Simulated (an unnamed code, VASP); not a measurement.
## Cross-check of TiNi between VASP and the unnamed code

Wanted: the spread between two codes on one cell, functional and k mesh. The cell comes out of the VASP series on this material, whose earlier steps may have relaxed, scaled or displaced it; both programs get it as it stands.

Calculated with the unnamed code; plane waves, with VASP 6.6.1 beside it; relaxation of cell and atoms at LDA.

## (1) Starting point

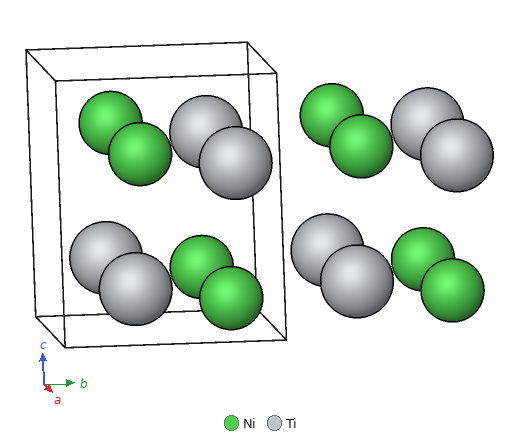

Start, viewed slightly off an axis; nickel green, titanium light grey. 2×2×1 cells are drawn.

Structure file:

```xyz
4
Lattice="2.8736 0.0000 -0.0966 0.0000 3.9231 0.0000 -0.7955 0.0000 4.5881" Properties=species:S:1:pos:R:3 pbc="T T T"
Ni    0.0407    2.9423    0.7815
Ni    2.0374    0.9808    3.7099
Ti    1.5258    0.9808    1.2429
Ti    0.5523    2.9423    3.2485
```

## (2) VASP: relaxation of cell and atoms, LDA

The relaxed volume is the usual yardstick between codes: its relative difference is about their pressure difference at one cell divided by the bulk modulus.

Lines of VASP's logs that name or quote its potential files are left out.

INCAR reads:

```
SYSTEM = TiNi
PREC = Accurate
ENCUT = 450
EDIFF = 1E-06
NELM = 100
ISMEAR = 1
SIGMA = 0.15
LREAL = .FALSE.
ALGO = Normal
GGA = CA
NBANDS = 33
ISPIN = 2
MAGMOM = 1 1 1 1
LASPH = .TRUE.
LMAXMIX = 4
LORBIT = 11
LWAVE = .FALSE.
LCHARG = .FALSE.
KPAR = 8
IBRION = 2
NSW = 50
ISIF = 3
EDIFFG = -0.006
```

POSCAR reads:

```
TiNi
1.0
    2.8736329058      0.0000000000     -0.0966326410
    0.0000000000      3.9231066276      0.0000000000
   -0.7955002300      0.0000000000      4.5880811881
Ni Ti
2 2
Direct
    0.0616806448      0.7500000000      0.1716418127
    0.9383193552      0.2500000000      0.8283581873
    0.6095141627      0.2500000000      0.2837415485
    0.3904858373      0.7500000000      0.7162584515
```

KPOINTS reads:

```
Automatic mesh
0
Gamma
12 10 8
0 0 0
```

PAW data sets: Ni and Ti_sv (LDA family, release 64).

On the command line:

```bash
$ mpirun -np 8 vasp_std
```

Numbers of over 12 decimals in the logs are rounded to 6 here.

The log of the run:

```text
[banner, memory and clock lines left out]
running    8 mpi-ranks, on    1 nodes
 distrk:  each k-point on    1 cores,    8 groups
 distr:  one band on    1 cores,    1 groups

 POSCAR found type information on POSCAR NiTi
 POSCAR found :  2 types and       4 ions
|                                                                             |
|           W    W    AA    RRRRR   N    N  II  N    N   GGGG   !!!           |
|           W    W   A  A   R    R  NN   N  II  NN   N  G    G  !!!           |
|           W    W  A    A  R    R  N N  N  II  N N  N  G       !!!           |
|           W WW W  AAAAAA  RRRRR   N  N N  II  N  N N  G  GGG   !            |
|           WW  WW  A    A  R   R   N   NN  II  N   NN  G    G                |
|           W    W  A    A  R    R  N    N  II  N    N   GGGG   !!!           |
|                                                                             |
|     For optimal performance we recommend to set                             |
|       NCORE = 2 up to number-of-cores-per-socket                            |
|     NCORE specifies how many cores store one orbital (NPAR=cpu/NCORE).      |
|     This setting can greatly improve the performance of VASP for DFT.       |
|     The default, NCORE=1 might be grossly inefficient on modern             |
|     multi-core architectures or massively parallel machines. Do your        |
|     Unfortunately you need to use the default for GW and RPA                |
|     calculations (for HF NCORE is supported but not extensively tested      |
|     yet).                                                                   |
|                                                                             |

 LDA part: xc-table for (Slater(with rela. corr.)+CA(PZ))
 , standard interpolation
 POSCAR, INCAR and KPOINTS ok, starting setup
 FFT: planning ... GRIDC
 FFT: planning ... GRID_SOFT
 FFT: planning ... GRID
 WAVECAR not read
 entering main loop
       N       E                     dE             d eps       ncg     rms          rms(c)
DAV:   1     0.413875696165E+03    0.41388E+03   -0.18968E+04 39912   0.165E+03
DAV:   2     0.118275306265E+02   -0.40205E+03   -0.38731E+03 40025   0.427E+02
DAV:   3    -0.324224610358E+02   -0.44250E+02   -0.42783E+02 60746   0.138E+02
DAV:   4    -0.360442356554E+02   -0.36218E+01   -0.35758E+01 54197   0.328E+01
DAV:   5    -0.362009574483E+02   -0.15672E+00   -0.15669E+00 51754   0.611E+00    0.226E+01
DAV:   6    -0.337661380909E+02    0.24348E+01   -0.30087E+01 45523   0.657E+01    0.129E+01
DAV:   7    -0.347939676293E+02   -0.10278E+01   -0.22401E+01 55669   0.544E+01    0.215E+01
DAV:   8    -0.319839922259E+02    0.28100E+01   -0.84718E+00 52871   0.379E+01    0.270E+00
DAV:   9    -0.319741201609E+02    0.98721E-02   -0.44720E-01 57117   0.694E+00    0.190E+00
DAV:  10    -0.319776231274E+02   -0.35030E-02   -0.65595E-02 47637   0.172E+00    0.135E+00
DAV:  11    -0.319720082431E+02    0.56149E-02   -0.17975E-02 57218   0.166E+00    0.394E-01
DAV:  12    -0.319712225294E+02    0.78571E-03   -0.19358E-03 50180   0.391E-01    0.225E-01
DAV:  13    -0.319707649788E+02    0.45755E-03   -0.97825E-04 51277   0.284E-01    0.715E-02
DAV:  14    -0.319707129343E+02    0.52045E-04   -0.16667E-04 44786   0.124E-01    0.336E-02
DAV:  15    -0.319707061391E+02    0.67952E-05   -0.16087E-05 49906   0.339E-02    0.147E-02
DAV:  16    -0.319707049867E+02    0.11525E-05   -0.24117E-06 34550   0.135E-02    0.573E-03
DAV:  17    -0.319707047831E+02    0.20357E-06   -0.36159E-07 20955   0.565E-03
   1 F= -.31970705E+02 E0= -.31972196E+02  d E =-.319707E+02  mag=    -0.0000
[... from here on, the cycles between the ionic steps are left out ...]
   2 F= -.31970641E+02 E0= -.31972122E+02  d E =0.635602E-04  mag=     0.0000
   6 F= -.31970819E+02 E0= -.31972299E+02  d E =-.570130E-04  mag=     0.0000
   7 F= -.31970844E+02 E0= -.31972324E+02  d E =-.253274E-04  mag=     0.0000
   8 F= -.31970893E+02 E0= -.31972371E+02  d E =-.746142E-04  mag=    -0.0000
   9 F= -.31970963E+02 E0= -.31972438E+02  d E =-.144223E-03  mag=     0.0000
  10 F= -.31971066E+02 E0= -.31972536E+02  d E =-.247432E-03  mag=     0.0000
  11 F= -.31971039E+02 E0= -.31972470E+02  d E =-.220441E-03  mag=    -0.0000
  12 F= -.31971086E+02 E0= -.31972546E+02  d E =-.267583E-03  mag=    -0.0000
  13 F= -.31971140E+02 E0= -.31972602E+02  d E =-.536711E-04  mag=     0.0000
  14 F= -.31971190E+02 E0= -.31972643E+02  d E =-.103877E-03  mag=     0.0000
  15 F= -.31971191E+02 E0= -.31972646E+02  d E =-.105323E-03  mag=     0.0000
 curvature:  -7.86 expect dE=-0.115E-03 dE for cont linesearch -0.307E-07
 trial: gam= 0.24643 g(F)=  0.166E-05 g(S)=  0.129E-04 ort = 0.123E-05 (trialstep = 0.133E+01)
 search vector abs. value=  0.388E-04
 bond charge predicted
       N       E                     dE             d eps       ncg     rms          rms(c)
DAV:   1    -0.319714164400E+02   -0.22515E-03   -0.12156E-02 44049   0.124E+00    0.156E-01
DAV:   2    -0.319720269878E+02   -0.61055E-03   -0.53106E-03 49248   0.904E-01    0.296E-01
DAV:   3    -0.319712309478E+02    0.79604E-03   -0.25207E-03 50167   0.677E-01    0.578E-02
DAV:   4    -0.319711943042E+02    0.36644E-04   -0.13746E-04 60376   0.982E-02    0.186E-02
DAV:   5    -0.319711925623E+02    0.17419E-05   -0.14722E-05 61321   0.232E-02    0.101E-02
DAV:   6    -0.319711935360E+02   -0.97375E-06   -0.36910E-06 46002   0.103E-02
  16 F= -.31971194E+02 E0= -.31972651E+02  d E =-.205414E-05  mag=    -0.0000
 trial-energy change:   -0.000002  1 .order   -0.000016   -0.000020   -0.000012
 step:   3.1842(harm=  3.1842)  dis= 0.00169  next Energy=   -31.971215 (dE=-0.237E-04)
 reached required accuracy - stopping structural energy minimisation
```

OUTCAR, selected parts (step 2):

```text
ion  position               nearest neighbor table
   1  0.062  0.750  0.172-   3 2.47   3 2.47   4 2.49   3 2.50   3 2.50   2 2.51   2 2.51   4 2.52
                             4 2.56
   2  0.938  0.250  0.828-   4 2.47   4 2.47   3 2.49   4 2.50   4 2.50   1 2.51   1 2.51   3 2.52
                             3 2.56
   3  0.610  0.250  0.284-   1 2.47   1 2.47   2 2.49   1 2.50   1 2.50   2 2.52   2 2.56
   4  0.390  0.750  0.716-   2 2.47   2 2.47   1 2.49   2 2.50   2 2.50   1 2.52   1 2.56

  LATTYP: Found a simple monoclinic cell.
 ALAT       =     2.8752571963
 B/A-ratio  =     1.3644367651
 C/A-ratio  =     1.6195191451
 COS(beta)  =    -0.2038530469

 Subroutine GETGRP returns: Found  4 space group operations
 (whereof  2 operations were pure point group operations)

The static configuration has the point symmetry S_2 .
 The point group associated with its full space group is C_2h.

 Found    300 irreducible k-points:

   k-points           NKPTS =    300   k-points in BZ     NKDIM =    300   number of bands    NBANDS=     33

   dimension x,y,z NGX =    20 NGY =   28 NGZ =   32
   dimension x,y,z NGXF=    40 NGYF=   56 NGZF=   64

   ENCUT  =  450.0 eV  33.07 Ry    5.75 a.u.   4.97  6.79  8.05*2*pi/ulx,y,z

   NELECT =      44.0000    total number of electrons

 k-points in reciprocal lattice and weights: Automatic mesh
   0.00000000  0.00000000  0.00000000       0.001
   0.08333333  0.00000000  0.00000000       0.002
   0.16666667  0.00000000  0.00000000       0.002
   0.25000000  0.00000000  0.00000000       0.002
   0.33333333  0.00000000  0.00000000       0.002
   0.41666667  0.00000000 -0.00000000       0.002
   0.50000000  0.00000000  0.00000000       0.001
   0.00000000  0.10000000  0.00000000       0.002
   0.08333333  0.10000000  0.00000000       0.004
[...]
0.41666667  0.50000000  0.50000000       0.002
   0.50000000  0.50000000  0.50000000       0.001

 average (electrostatic) potential at core
       1 -81.8747       2 -81.8747       3 -71.1107       4 -71.1107

 E-fermi :   9.7713

 spin component 1
 k-point     1 :       0.0000    0.0000    0.0000
  band No.  band energies     occupation
    ...
     17       7.5070      1.00000
     18       7.9248      1.00000
     19       7.9290      1.00000
     20       8.0120      1.00000
     21       9.2822      1.00002
     22       9.9429     -0.03435
     23      10.2098     -0.00014
     24      10.2995     -0.00000
     25      11.6116     -0.00000
     26      11.6166     -0.00000
    ...

 k-point     2 :       0.0833    0.0000    0.0000
  band No.  band energies     occupation
    ...
     17       7.4824      1.00000
     18       7.8720      1.00000
     19       7.9613      1.00000
     20       7.9917      1.00000
     21       9.2104      1.00000
     22       9.9559     -0.03545
     23      10.1994     -0.00021
     24      10.3671     -0.00000
     25      10.9839     -0.00000
     26      11.5626     -0.00000
    ...

 k-point     3 :       0.1667    0.0000    0.0000
  band No.  band energies     occupation
    ...
     17       7.4174      1.00000
     18       7.7715      1.00000
     19       7.9279      1.00000
     20       8.0626      1.00000
     21       9.0549      1.00000
     22       9.9044     -0.00925
     23       9.9884     -0.02991
     24      10.4600     -0.00000
     25      10.6254     -0.00000
     26      11.4835     -0.00000
    ...

 k-point     4 :       0.2500    0.0000    0.0000
  band No.  band energies     occupation
    ...
     18       7.7460      1.00000
     19       7.8224      1.00000
     20       8.2429      1.00000
     21       8.9308      1.00000
     22       9.2388      1.00000
     23      10.0159     -0.02165
     24      10.4385     -0.00000
     25      11.0621     -0.00000
     26      11.3435     -0.00000
     27      11.4478     -0.00000
    ...

 k-point     5 :       0.3333    0.0000    0.0000
  band No.  band energies     occupation
    ...
     18       7.6994      1.00000
     19       7.8780      1.00000
     20       8.4386      1.00000
     21       8.7035      1.00000
     22       8.9287      1.00000
     23       9.9536     -0.03545
     24      10.4288     -0.00000
     25      11.2404     -0.00000
     26      11.2979     -0.00000
     27      11.5560     -0.00000
    ...

 k-point     6 :       0.4167    0.0000   -0.0000
  band No.  band energies     occupation
    ...
     19       8.1659      1.00000
     20       8.3830      1.00000
     21       8.5384      1.00000
     22       9.0996      1.00000
     23       9.7417      0.66332
     24      10.3856     -0.00000
     25      11.1376     -0.00000
     26      11.2866     -0.00000
     27      11.3044     -0.00000
     28      12.4349     -0.00000
    ...

  Total       -0.0187136     -0.0026571      0.0073787      0.0000000      0.0000000     -0.0005544
  in kB       -0.5837671     -0.0828882      0.2301764      0.0000000      0.0000000     -0.0172929
  external PRESSURE =      -0.1454930 kB  Pullay stress =       0.0000000 kB

  energy-cutoff  :      450.00
  volume of cell :       51.36
      direct lattice vectors                 reciprocal lattice vectors
     2.867978069  0.000000000 -0.128100373     0.351549691  0.000000000  0.064299603
     0.000000000  3.915474284  0.000000000     0.000000000  0.255396902  0.000000000
    -0.843436155  0.000000000  4.611377139     0.009765770  0.000000000  0.218641151

 POSITION                                       TOTAL-FORCE (eV/Angst)
 -----------------------------------------------------------------------------------
      0.04822      2.93661      0.78155        -0.000166      0.000000     -0.000609
      1.97632      0.97887      3.70173         0.000166     -0.000000      0.000609
      1.53135      0.97887      1.23231         0.000120      0.000000     -0.000094
      0.49320      2.93661      3.25096        -0.000120      0.000000      0.000094
 -----------------------------------------------------------------------------------
    total drift:                                0.000000      0.000000      0.000000

  FREE ENERGIE OF THE ION-ELECTRON SYSTEM (eV)
  ---------------------------------------------------
  free  energy   TOTEN  =       -31.9711935360 eV

  energy  without entropy=      -31.9755653366  energy(sigma->0) =      -31.97265080

 reached required accuracy - stopping structural energy minimisation

 total charge
# of ion       s       p       d       tot
------------------------------------------
    1        0.630   0.567   8.348   9.545
    2        0.630   0.567   8.348   9.545
    3        2.249   6.175   1.929  10.353
    4        2.249   6.175   1.929  10.353
--------------------------------------------------
tot          5.758  13.486  20.554  39.798

 magnetization (x)
# of ion       s       p       d       tot
------------------------------------------
    1        0.000   0.000   0.000   0.000
    2        0.000   0.000   0.000   0.000
    3       -0.000   0.000  -0.000  -0.000
    4       -0.000   0.000  -0.000  -0.000
--------------------------------------------------
tot         -0.000   0.000   0.000  -0.000

[... 1 further part left out ...]
```

(Part 1 of 2 ends here.)

[Lines on the potential files, build, host, timing and source positions are cut from VASP's logs without a mark.]

[Logs are printed without paths, hosts, clocks, repeated set-up lines and the standing remarks that a program may print on its own settings, such as how far it seeks lower states.]

[Hosts, paths, dates, database ids (printed as entryN), source tags and the programs' standing remarks are cut or masked in the printed files.]
